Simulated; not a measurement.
# Charge state −2 of Ga_C in C (Fd-3m)

Wanted: the geometry of Ga_C at charge −2 in C (Fd-3m), and the states that it brings. We take a cell of 128 host atoms with 1 C taken out and 1 Ga put in.

Program: an electronic-structure code. Level of theory: plane-wave PAW DFT, PBEsol; relaxation and single points of a defect supercell at fixed charge in a uniform background. Results are calculated unless marked as measured.

### 1. The starting structure

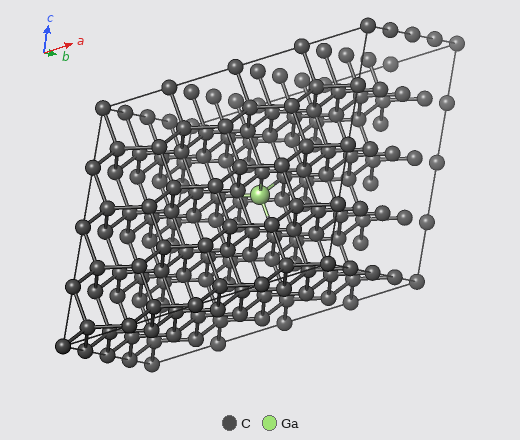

The starting structure, seen slightly off an axis (carbon dark grey, gallium green). Bonds to atoms that aren't drawn are left out. Some periodic images of atoms are drawn too.

The cell holds 128 atoms: 127 C and 1 Ga. Its edges and angles: a = 10.052 Å, b = 10.052 Å, c = 10.052 Å, α = 60.0°, β = 60.0°, γ = 60.0°. It derives from C (space group Fd-3m). Nearest the centre at fractional (0.500, 0.500, 0.500): Ga85 at 0.00 Å, C86 at 1.54 Å, C54 at 1.54 Å, C78 at 1.54 Å, C84 at 1.54 Å, C83 at 2.51 Å, C93 at 2.51 Å, C87 at 2.51 Å. The cell carries charge −2.

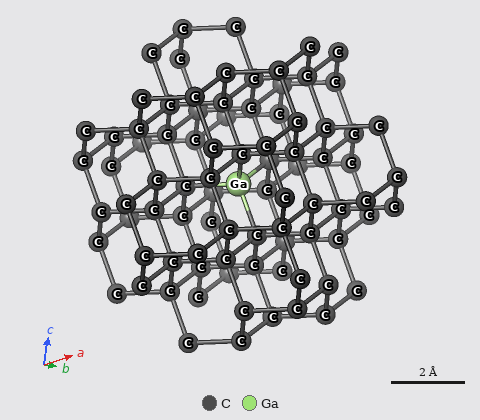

The atoms within 5 Å of the centre.

Known beforehand: the electronic dielectric constant, 5.87, and the static one, 5.87, from a response run on this crystal (DFPT, PBEsol) at that run's own cell.

The cell's shortest repeat is 10.1 Å.

The run is spin-polarised, with the moment locked to 1 μB.

### 2. Geometry, PBEsol

Random displacements of about 0.05 Å break the site symmetry at the start, so that the relaxation can reach a distorted minimum if there is one. Forces are taken at one point at (¼, ¼, ¼). The cell holds 2 electrons more than the neutral one, with a uniform background that keeps it neutral on the whole. The electron count is odd, so at least one spin is unpaired; this run locks the moment at 1 μB.

Contents of qm2_M1.relax/input.yaml:

```yaml
crystal:
  lattice:
    - [0.0, 7.107606, 7.107606]
    - [7.107606, 0.0, 7.107606]
    - [7.107606, 7.107606, 0.0]
  atoms:
    - { symbol: C, position: [0.0, 0.0, 0.0] }
    - { symbol: C, position: [0.0625, 0.0625, 0.0625] }
[... 19 atom lines left out ...]
    - { symbol: C, position: [0.0625, 0.5625, 0.5625] }
[... 1 atom line left out ...]
    - { symbol: C, position: [0.0625, 0.5625, 0.8125] }
[... 5 atom lines left out ...]
    - { symbol: C, position: [0.0625, 0.8125, 0.5625] }
[... 15 atom lines left out ...]
    - { symbol: C, position: [0.3125, 0.3125, 0.5625] }
    - { symbol: C, position: [0.25, 0.25, 0.75] }
    - { symbol: C, position: [0.3125, 0.3125, 0.8125] }
[... 3 atom lines left out ...]
    - { symbol: C, position: [0.3125, 0.5625, 0.3125] }
    - { symbol: C, position: [0.25, 0.5, 0.5] }
    - { symbol: C, position: [0.3125, 0.5625, 0.5625] }
    - { symbol: C, position: [0.25, 0.5, 0.75] }
    - { symbol: C, position: [0.3125, 0.5625, 0.8125] }
[... 2 atom lines left out ...]
    - { symbol: C, position: [0.25, 0.75, 0.25] }
    - { symbol: C, position: [0.3125, 0.8125, 0.3125] }
    - { symbol: C, position: [0.25, 0.75, 0.5] }
    - { symbol: C, position: [0.3125, 0.8125, 0.5625] }
    - { symbol: C, position: [0.25, 0.75, 0.75] }
[... 6 atom lines left out ...]
    - { symbol: C, position: [0.5625, 0.0625, 0.5625] }
[... 1 atom line left out ...]
    - { symbol: C, position: [0.5625, 0.0625, 0.8125] }
[... 3 atom lines left out ...]
    - { symbol: C, position: [0.5625, 0.3125, 0.3125] }
    - { symbol: C, position: [0.5, 0.25, 0.5] }
    - { symbol: C, position: [0.5625, 0.3125, 0.5625] }
    - { symbol: C, position: [0.5, 0.25, 0.75] }
    - { symbol: C, position: [0.5625, 0.3125, 0.8125] }
[... 1 atom line left out ...]
    - { symbol: C, position: [0.5625, 0.5625, 0.0625] }
    - { symbol: C, position: [0.5, 0.5, 0.25] }
    - { symbol: C, position: [0.5625, 0.5625, 0.3125] }
    - { symbol: Ga, position: [0.5, 0.5, 0.5] }
    - { symbol: C, position: [0.5625, 0.5625, 0.5625] }
    - { symbol: C, position: [0.5, 0.5, 0.75] }
    - { symbol: C, position: [0.5625, 0.5625, 0.8125] }
[... 1 atom line left out ...]
    - { symbol: C, position: [0.5625, 0.8125, 0.0625] }
    - { symbol: C, position: [0.5, 0.75, 0.25] }
    - { symbol: C, position: [0.5625, 0.8125, 0.3125] }
    - { symbol: C, position: [0.5, 0.75, 0.5] }
    - { symbol: C, position: [0.5625, 0.8125, 0.5625] }
[... 7 atom lines left out ...]
    - { symbol: C, position: [0.8125, 0.0625, 0.5625] }
[... 4 atom lines left out ...]
    - { symbol: C, position: [0.75, 0.25, 0.25] }
    - { symbol: C, position: [0.8125, 0.3125, 0.3125] }
    - { symbol: C, position: [0.75, 0.25, 0.5] }
    - { symbol: C, position: [0.8125, 0.3125, 0.5625] }
    - { symbol: C, position: [0.75, 0.25, 0.75] }
[... 3 atom lines left out ...]
    - { symbol: C, position: [0.75, 0.5, 0.25] }
    - { symbol: C, position: [0.8125, 0.5625, 0.3125] }
    - { symbol: C, position: [0.75, 0.5, 0.5] }
[... 5 atom lines left out ...]
    - { symbol: C, position: [0.75, 0.75, 0.25] }
[... 4 atom lines left out ...]
    - { symbol: C, position: [0.8125, 0.8125, 0.8125] }
  host:
    repeats: [4, 4, 4]
    atoms:
      - { symbol: C, position: [0.0, 0.0, 0.0] }
      - { symbol: C, position: [0.25, 0.25, 0.25] }
total_charge: -2
basis:
  ecutwfc: 420
  xc_grid: 2
hamiltonian:
  xc: pbesol
kpoints:
  mp_grid: { grid: [1, 1, 1], shift: [0.25, 0.25, 0.25] }
magnetization:
  spin_polarized: true
  initial_magnetization: 1
  spin_locking: { lock_magnetization: hard }
scf:
  occupations: { method: fixed }
  max_iter: 60
output:
  forces: true
  charged_corrections:
    epsilon: 5.87
    static_epsilon: 5.87
    defect_position: [0.5, 0.5, 0.5]
relax:
  f_tol: 0.02
  max_steps: 80
  random_displacement: { amplitude: 0.05, seed: 3441 }
checkpoint:
  write: "../qm2_M1.relax.run"
  compress: false
  write_wavefunctions: true
  write_every: 100000
```

On the command line:

```bash
$ dft run input.yaml --threads 8 --pin off --max-ram 22609MiB --backend cpu --events-out ev --progress --plain --runs-dir out
```

Numbers of over 12 decimals in the logs are rounded to 6 here.

What it wrote:

```text
[... repeated set-up lines and file paths are left out, and long positions are rounded to six places ...]
Engine: dft, aarch64-unknown-linux-gnu
Pseudopotentials: kind: paw
Pseudopotential: C, paw, valence charge 4, recommended cutoff 420 eV (normal), C.paw
Pseudopotential: Ga, paw, valence charge 13, recommended cutoff 420 eV (normal), Ga.paw
Functional definition: PBEsol
  exchange = pbesol_x
  correlation = pbesol_c
Crystal: 128 atoms, lattice volume = 718.125 Å³
Basis set: ecut = 420 eV, 14163 PW (Γ), exchange–correlation on 144×144×144 points (8 copies of the dense FFT grid, shifted against one another)
Bands: 390, of which v1, the nominal top of the filled ones, is band 262 counted from 1 (261 counted from 0)
Symmetry: 1 space group operations
k-points: 1
Non-local potential: C, projectors of the file, l = 0: 2, l = 1: 2, l = 2: 1
Non-local potential: Ga, projectors of the file, l = 0: 2, l = 1: 2, l = 2: 3, l = 3: 1
PAW form: soft (Blöchl's): semilocal exchange-correlation on the pseudo side does not see the compensation charge
PAW frozen core: C, regenerated for the run's functional, and the local potential with it (the file was generated under x = pbe(κ = 0.804, μ = 0.219515), c = pbe(β = 0.066725))
PAW frozen core: Ga, regenerated for the run's functional, and the local potential with it (the file was generated under x = pbe(κ = 0.804, μ = 0.219515), c = pbe(β = 0.066725))
PAW one-centre angular grid: C, 110 points (default); XC on 64 Gauss nodes
PAW one-centre angular grid: Ga, 590 points (default); XC on 64 Gauss nodes
Initial density: superposition of atomic densities (chi_scale 0.1, normalization cell, long waves kept (reshape's long-wave potential 0.33 eV rms))
Starting moments: Σ|m| = 1 μB on 128 of 128 sites
Initial wavefunctions: pseudopotential atomic-orbital guess
Functional: x = pbesol(κ = 0.804, μ = 0.123457), c = pbesol(β = 0.046)
SCF iter   1: F=—  HF=-35049.858499 eV  |F-HF|=—  |Δ(HF+E_count)|=         —  Δρ=7.32e-2 (↑7.32e-2 ↓7.32e-2)  dr2=1.33e2  dr2_m=2.48e-2  M=1.000 μB ∫|m|=1.001 μB  β_m=0.30  ethr=3.10e-3  ⟨swp⟩=4.0  Hψ=2644  notcnv=0  defer=240
preconditioner: auto → Resta (q_TF=auto, 2.588 Å⁻¹)  ε∞=4.3  [insulator: Δε(μ)=0.186 eV  Ē_g=17.432 eV  n_scr=180 (ndim 8)  ℏωp=31.7 eV  f_vac=0.000  ε∞_Penn≈4.3]
spin=Collinear: Resta preconditioning applied to the charge; magnetization (m = ρ↑ − ρ↓) channel mixes plain (no charge-response kernel on spin).
SCF iter   2: F=—  HF=-35029.392385 eV  |F-HF|=—  |Δ(HF+E_count)|=    2.05e1  Δρ=5.23e-2 (↑5.20e-2 ↓5.23e-2)  dr2=6.25e1  dr2_m=3.09e-3  M=1.000 μB ∫|m|=1.002 μB  β_m=0.63  ethr=3.10e-3  ⟨swp⟩=2.0  Hψ=1312  notcnv=0  defer=240
SCF iter   3: F=—  HF=-35009.064355 eV  |F-HF|=—  |Δ(HF+E_count)|=    2.03e1  Δρ=8.27e-3 (↑8.27e-3 ↓7.73e-3)  dr2=1.83e0  dr2_m=1.05e-2  M=1.000 μB ∫|m|=1.048 μB  β_m=0.61  ethr=3.10e-3  ⟨swp⟩=3.0  Hψ=1092  notcnv=0  defer=245
SCF iter   4: F=—  HF=-35008.528093 eV  |F-HF|=—  |Δ(HF+E_count)|=   5.36e-1  Δρ=3.41e-3 (↑3.41e-3 ↓3.22e-3)  dr2=1.48e-1  dr2_m=3.76e-3  M=1.000 μB ∫|m|=1.050 μB  β_m=0.59  ethr=3.50e-4  ⟨swp⟩=2.0  Hψ=1285  notcnv=0  defer=246
SCF iter   5: F=—  HF=-35008.524869 eV  |F-HF|=—  |Δ(HF+E_count)|=   3.22e-3  Δρ=1.61e-3 (↑1.61e-3 ↓1.46e-3)  dr2=2.72e-2  dr2_m=1.00e-3  M=1.000 μB ∫|m|=1.042 μB  β_m=0.71  ethr=2.82e-5  ⟨swp⟩=3.0  Hψ=1034  notcnv=0  defer=253
SCF iter   6: F=—  HF=-35008.545997 eV  |F-HF|=—  |Δ(HF+E_count)|=   2.11e-2  Δρ=3.86e-4 (↑3.86e-4 ↓3.56e-4)  dr2=2.11e-3  dr2_m=4.43e-5  M=1.000 μB ∫|m|=1.038 μB  β_m=0.74  ethr=5.19e-6  ⟨swp⟩=2.0  Hψ=1021  notcnv=0  defer=253
SCF iter   7: F=—  HF=-35008.546715 eV  |F-HF|=—  |Δ(HF+E_count)|=   7.19e-4  Δρ=6.45e-5 (↑6.45e-5 ↓6.03e-5)  dr2=5.59e-5  dr2_m=1.66e-6  M=1.000 μB ∫|m|=1.038 μB  β_m=0.80  ethr=4.04e-7  ⟨swp⟩=2.5  Hψ=1303  notcnv=0  defer=253
SCF iter   8: F=—  HF=-35008.546766 eV  |F-HF|=—  |Δ(HF+E_count)|=   5.03e-5  Δρ=1.61e-5 (↑1.61e-5 ↓1.45e-5)  dr2=3.28e-6  dr2_m=1.41e-7  M=1.000 μB ∫|m|=1.038 μB  β_m=0.84  ethr=1.91e-9  ⟨swp⟩=4.0  Hψ=1836  notcnv=0
SCF iter   9: F=-35008.546768 eV  HF=-35008.546768 eV  |F-HF|=1.04e-8  |Δ(HF+E_count)|=   2.40e-6  Δρ=4.05e-6 (↑4.05e-6 ↓3.67e-6)  dr2=2.34e-7  dr2_m=7.25e-9  M=1.000 μB ∫|m|=1.038 μB  ethr=6.27e-10  ⟨swp⟩=3.0  Hψ=1756  notcnv=0
SCF 1 converged in 9 iterations: F = -35008.546768 eV  dr2 = 2.34e-7
  greatest PAW one-centre occupation: 0.998 electrons in one spin orbital (limit 2), on the Ga atom at site 84 (counted from 0), in its partial waves of l = 2
relax step   1: F+E_penalty+E_count = -35008.54676811 eV  Δ(F+E_penalty+E_count) = +0.000e0 eV  max|allowed force component| = 1.547e1 eV/Å  Δτ_max = 0.0000 Å  (9 SCF iters, dr2 threshold 1.00e-5 eV, accepted)
[... the SCF cycles and remarks between the steps are left out from here to the last step ...]
relax step   2: F+E_penalty+E_count = -35021.66522037 eV  Δ(F+E_penalty+E_count) = -1.312e1 eV  max|allowed force component| = 6.246e0 eV/Å  Δτ_max = 0.1480 Å  (6 SCF iters, dr2 threshold 1.00e-4 eV, accepted)
relax step   3: F+E_penalty+E_count = -35024.79756156 eV  Δ(F+E_penalty+E_count) = -3.132e0 eV  max|allowed force component| = 4.067e-1 eV/Å  Δτ_max = 0.1217 Å  (6 SCF iters, dr2 threshold 1.00e-4 eV, accepted)
relax step   4: F+E_penalty+E_count = -35024.80594115 eV  Δ(F+E_penalty+E_count) = -8.380e-3 eV  max|allowed force component| = 3.385e-1 eV/Å  Δτ_max = 0.0127 Å  (6 SCF iters, dr2 threshold 1.03e-5 eV, accepted)
relax step   5: F+E_penalty+E_count = -35024.83597597 eV  Δ(F+E_penalty+E_count) = -3.003e-2 eV  max|allowed force component| = 3.744e-2 eV/Å  Δτ_max = 0.0061 Å  (5 SCF iters, dr2 threshold 7.16e-6 eV, accepted)
relax step   6: F+E_penalty+E_count = -35024.83641643 eV  Δ(F+E_penalty+E_count) = -4.405e-4 eV  max|allowed force component| = 1.216e-2 eV/Å  Δτ_max = 0.0009 Å  (6 SCF iters, accepted)
SCF iter   1: F=—  HF=-35024.837242 eV  |F-HF|=—  |Δ(HF+E_count)|=         —  Δρ=4.12e-5 (↑4.12e-5 ↓3.45e-5)  dr2=3.15e-5  dr2_m=1.15e-6  M=1.000 μB ∫|m|=1.038 μB  β_m=0.30  ethr=4.96e-8  ⟨swp⟩=4.0  Hψ=1443  notcnv=0  defer=240
SCF iter   2: F=—  HF=-35024.836468 eV  |F-HF|=—  |Δ(HF+E_count)|=   7.74e-4  Δρ=2.84e-5 (↑2.84e-5 ↓2.35e-5)  dr2=1.31e-5  dr2_m=6.15e-7  M=1.000 μB ∫|m|=1.038 μB  β_m=0.59  ethr=6.03e-9  ⟨swp⟩=1.0  Hψ=796  notcnv=0  defer=240
SCF iter   3: F=—  HF=-35024.836465 eV  |F-HF|=—  |Δ(HF+E_count)|=   3.45e-6  Δρ=4.27e-6 (↑4.27e-6 ↓2.88e-6)  dr2=1.98e-7  dr2_m=2.52e-8  M=1.000 μB ∫|m|=1.038 μB  β_m=0.67  ethr=2.50e-9  ⟨swp⟩=2.0  Hψ=975  notcnv=0  defer=240
iter 4 did not close the SCF: its close was put off for a magnetic moment that had not settled (scf_convergence_deferred on its scf_iter line)
SCF iter   4: F=-35024.836465 eV  HF=-35024.836465 eV  |F-HF|=8.28e-9  |Δ(HF+E_count)|=  2.04e-10  Δρ=1.14e-6 (↑1.14e-6 ↓8.72e-7)  dr2=1.61e-8  dr2_m=1.55e-9  M=1.000 μB ∫|m|=1.038 μB  β_m=0.70  ethr=1.91e-11  ⟨swp⟩=4.0  Hψ=1840  notcnv=0
SCF iter   5: F=-35024.836465 eV  HF=-35024.836465 eV  |F-HF|=4.49e-9  |Δ(HF+E_count)|=  9.90e-10  Δρ=4.46e-7 (↑4.46e-7 ↓4.00e-7)  dr2=2.83e-9  dr2_m=1.34e-10  M=1.000 μB ∫|m|=1.038 μB  ethr=3.07e-12  ⟨swp⟩=2.0  Hψ=1799  notcnv=0
SCF 7 converged in 5 iterations: F = -35024.836465 eV  dr2 = 2.83e-9
relax step   7: F+E_penalty+E_count = -35024.83646474 eV  Δ(F+E_penalty+E_count) = -4.831e-5 eV  max|allowed force component| = 5.935e-3 eV/Å  Δτ_max = 0.0004 Å  (5 SCF iters, accepted)
NSCF: frozen V_eff on 1 k-points
the band table was solved once a step of the walk had ended and its energy, with any forces and stress, was formed, with the checks that follow a solve (3645 applications of the Hamiltonian). They found nothing against the state; [...]
SCF converged after 5 iterations
Magnetization: 1.0000 μB (262.0000 up, 261.0000 down)
Absolute magnetization: 1.0389 μB (∫|ρ↑−ρ↓|, with the PAW one-centre terms)
Spin contamination: 0.0001 ħ² per cell (⟨S²⟩ above its minimum at these occupations)
Per-site moments (μB) at R_I (Å): [(0.000763004, 0.635195), (0.000781272, 0.634867), (0.00114888, 0.634104), [... 125 left out ...]
Free energy (F): -35024.836465 eV
Harris-Foulkes:  -35024.836465 eV  (|F-HF|=4.49e-9)
Internal energy: -35024.836465 eV  (E = F + TS)
E sigma→0 (E₀):  -35024.836465 eV
Fermi energy:    18.054641 (↑ 18.054641, ↓ 14.287576) eV
--- Per-component energies (eV) ---
  E_band       = 2392.028591
  E_kinetic    = 11968.886746
  E_local      = -9621.037511  (includes V_loc(G=0)·N_el)
  E_nonlocal   = 3836.758578
  E_hartree    = 2629.964767
  E_xc         = -6264.372929
  E_vxc        = -7776.052401  (∫ρ·V_xc dr)
  E_paw        = -14063.110436  (= ΣΔE_a)
  E_vpaw       = -1276.459367  (= ΣTr[D̂ρ^β])
  E_aug_tail   = 0.000929  (compensation charges beyond the density's cutoff)
  E_ewald      = -23515.469352
  E_core_change = 3.542742  (= ΣΔE_core)
  E_smearing   = -0.000000  (= −TS)
  E_closure    = 0.000000  (closes the sum)
  E_deformation_potential = -44.103386  (in the stress; not in F)
  Σ components = -35024.836465   (vs F -35024.836465, Δ=0.00e0)
--- Forces (eV/Å), atoms counted from 1 ---
  atom   1  C     -0.00000058    -0.00141096    -0.00121827
  atom   2  C      0.00144381     0.00107954     0.00031061
  [... 51 atoms left out ...]
  atom  54  C     -0.00000012     0.00124601     0.00060310
  [... 22 atoms left out ...]
  atom  77  C     -0.00042644     0.00092824    -0.00000481
  atom  78  C      0.00157398    -0.00122362    -0.00016104
  atom  79  C     -0.00045016     0.00002455     0.00108254
  [... 3 atoms left out ...]
  atom  83  C     -0.00114282     0.00116741    -0.00073208
  atom  84  C      0.00159343     0.00112194    -0.00240578
  atom  85  Ga    -0.00151335     0.00285691     0.00593517
  atom  86  C     -0.00160200    -0.00213219    -0.00412984
  [... 4 atoms left out ...]
  atom  91  C      0.00028030     0.00046635     0.00003814
  [... 1 atom left out ...]
  atom  93  C      0.00062874     0.00106661     0.00100818
  [... 35 atoms left out ...]
  max |Σ_I F_I| component: 3.76e-6 eV/Å
--- Charged-cell corrections in eV (Makov–Payne, q = -2.000 e, ε = 5.870) ---
  F (periodic)     = -35024.836465  (uncorrected; the corrections below are reported, never added to it)
  E_corr1          = +1.582401  (monopole, q²α_M/2εL)
  F Makov-Payne    = -35023.254063  (F + E_corr1; no measured alignment; for a localised charge, not one spread in a band: unchecked)
  no potential alignment in this run, which stands beside a crystal: run the host's input off dft write-host-input, and read the two finished runs by dft place-levels (neither reads a slab, a wire or a sheet, whose cell leaves a vacuum)
--- Band table (eV) ---
  k-point 0 ↑: bands = ["-7.9807", "-7.1140", "-6.5718", "-6.5645", [... 382 left out ...] "24.5756", "24.5931", "24.6308", "24.6379"]
  k-point 0 ↓: bands = ["-7.9658", "-7.0988", "-6.5568", "-6.5502", [... 382 left out ...] "24.5904", "24.6106", "24.6496", "24.6502"]
--- Relaxed structure (7 steps of the walk, 7 accepted, 0 SCFs on fresh bases) ---
  F+E_penalty+E_count = -35024.83646474 eV   max|allowed force component| = 5.935e-3 eV/Å
  atoms:
    - { symbol: C, position: [0.000413, -0.000394, -0.000211] }
    - { symbol: C, position: [0.063058, 0.061946, 0.062428] }
    [... 51 atoms left out ...]
    - { symbol: C, position: [0.283829, 0.571761, 0.571965] }
    [... 22 atoms left out ...]
    - { symbol: C, position: [0.501863, 0.243577, 0.501240] }
    - { symbol: C, position: [0.572741, 0.283123, 0.572112] }
    - { symbol: C, position: [0.502316, 0.242816, 0.752991] }
    [... 3 atoms left out ...]
    - { symbol: C, position: [0.502254, 0.501389, 0.243240] }
    - { symbol: C, position: [0.572588, 0.571759, 0.283225] }
    - { symbol: Ga, position: [0.500333, 0.499657, 0.499750] }
    - { symbol: C, position: [0.572754, 0.571628, 0.572118] }
    [... 4 atoms left out ...]
    - { symbol: C, position: [0.501983, 0.752727, 0.243089] }
    [... 1 atom left out ...]
    - { symbol: C, position: [0.502039, 0.752414, 0.501415] }
    [... 35 atoms left out ...]
```

The job ended after 3.1 min (8 threads of Arm Neoverse V2, shared host; peak memory 3.5 GiB; 17 min of CPU time).

Step by step:

```csv
step,energy less that of the first step (eV),largest force component (eV/Å)
1,0.0000,15.4733
2,-13.1185,6.2464
3,-16.2508,0.4067
4,-16.2592,0.3385
5,-16.2892,0.0374
6,-16.2896,0.0122
7,-16.2897,0.0059
```

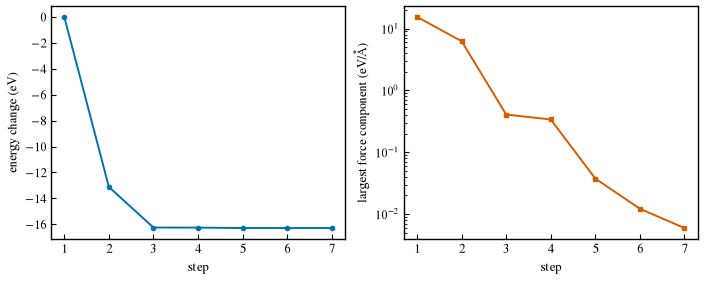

Energy and largest force along the relaxation.

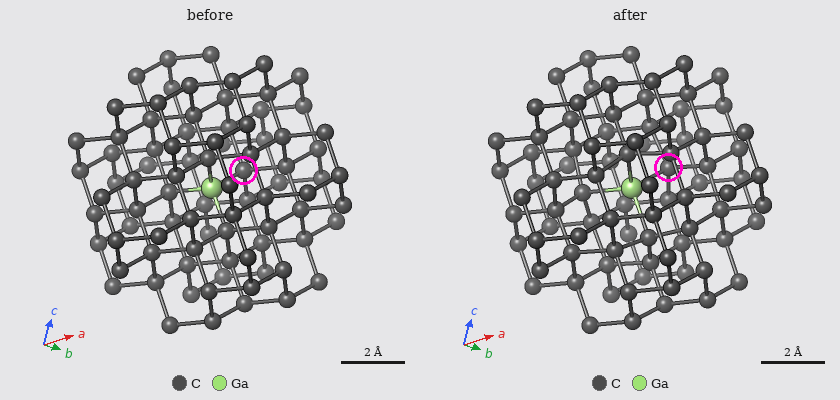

Before and after: the atoms that start within 5 Å of the centre. C86, which moves most, is ringed if it is among them.

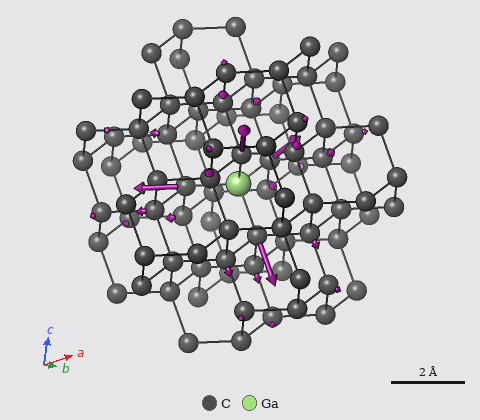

Displacements in the relaxation from the typed sites near the centre, exaggerated, the mean shift taken out; the longest in the cell stands for 0.24 Å.

The atoms that moved most (Å, from the sites as typed, ahead of the random displacement, the mean shift of all atoms taken out):

| atom | dx | dy | dz | length |
| --- | --- | --- | --- | --- |
| C86 | 0.138 | 0.139 | 0.138 | 0.239 |
| C54 | 0.138 | -0.139 | -0.138 | 0.239 |
| C84 | -0.138 | -0.139 | 0.138 | 0.239 |
| C78 | -0.136 | 0.139 | -0.136 | 0.237 |
| C91 | -0.025 | -0.037 | 0.033 | 0.056 |
| C61 | 0.033 | -0.037 | -0.025 | 0.056 |
| C79 | -0.025 | 0.035 | -0.035 | 0.056 |
| C109 | -0.035 | 0.035 | -0.025 | 0.056 |

The largest force component ends at 0.0059 eV/Å, within the tolerance of 0.02 eV/Å. The energy fell by 16.29 eV, counted from the randomly displaced start.

Neighbours of Ga85 at the end:

| atom | distance (Å) |
| --- | --- |
| C54 | 1.777 |
| C84 | 1.777 |
| C78 | 1.777 |
| C86 | 1.779 |
| C93 | 2.558 |
| C77 | 2.559 |
| C53 | 2.560 |
| C55 | 2.560 |
| C83 | 2.560 |
| C87 | 2.560 |
| C117 | 2.560 |
| C115 | 2.561 |
| C61 | 2.562 |
| C91 | 2.562 |
| C79 | 2.564 |
| C109 | 2.564 |

(Part 1 of 2 ends here.)

[Logs are printed without paths, hosts, clocks, repeated set-up lines and the standing remarks that a program may print on its own settings, such as how far it seeks lower states.]

[Hosts, paths, dates, database ids (printed as entryN), source tags and the programs' standing remarks are cut or masked in the printed files.]

[A defect's name tells the site on which it was built; relaxed atoms can leave that site.]

[For some hosts the program warned that the k-mesh of the response run may be too coarse for force constants and the static dielectric constant; such warnings are not shown here.]
